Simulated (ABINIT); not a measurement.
System: Pb.

The calculation's input:

```
pp_dirpath "./"
pseudos "Pb.GGA_PBE-JTH.xml"

acell 3*1.0 Angstrom
rprim
     0.0000000000     2.4750200000     2.4750200000
     2.4750200000     0.0000000000     2.4750200000
     2.4750200000     2.4750200000     0.0000000000
ntypat 1
znucl 82
natom 1
typat 1
xred
     0.0000000000     0.0000000000     0.0000000000

ecut 20.0
pawecutdg 40.0

kptopt 1
ngkpt 12 12 12
nshiftk 1
shiftk 0.0 0.0 0.0

ixc -497498
usekden 1
pawxcdev 0

nband 11
occopt 3
tsmear 0.05 eV

nstep 100
tolvrs 1.0e-7

iomode 3
prtwf 0
prteig 0
prtebands 0
enunit 1
prtden 1
prtvha 1
prtvclmb 1
prtpot 1
```

Launched as:

```sh
abinit run.abi > log 2>&1
```

Below, planes, directions and counts refer to the conventional cell (a = 4.95 Å, b = 4.95 Å, c = 4.95 Å, α = 90.00°, β = 90.00°, γ = 90.00°).

Space group Fm-3m.

Level of theory: ABINIT 10.8.3, ABINIT Kohn-Sham DFT of a periodic cell, r2SCAN, JTH PAW PBE v2.0.

> Predict the valence pseudo-density between the atoms.

Pb–Pb (3.50 Å): ρ is about 0.12 e/Å³ halfway.

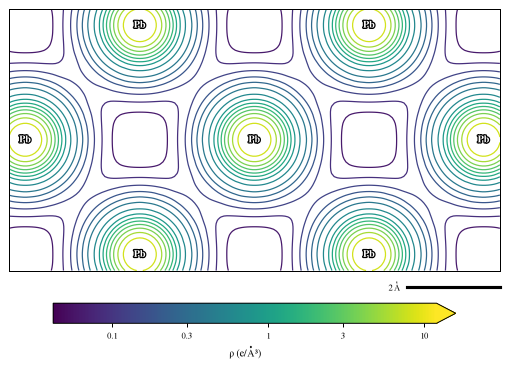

Computed valence pseudo-density on the (010) plane of the conventional cell. 

In a PAW calculation such maps are meaningful between the atoms, not at the nuclei.

The r2SCAN single point behind this took 1.7 min of wall time on one thread of Arm Neoverse V1. The host was shared with other jobs.
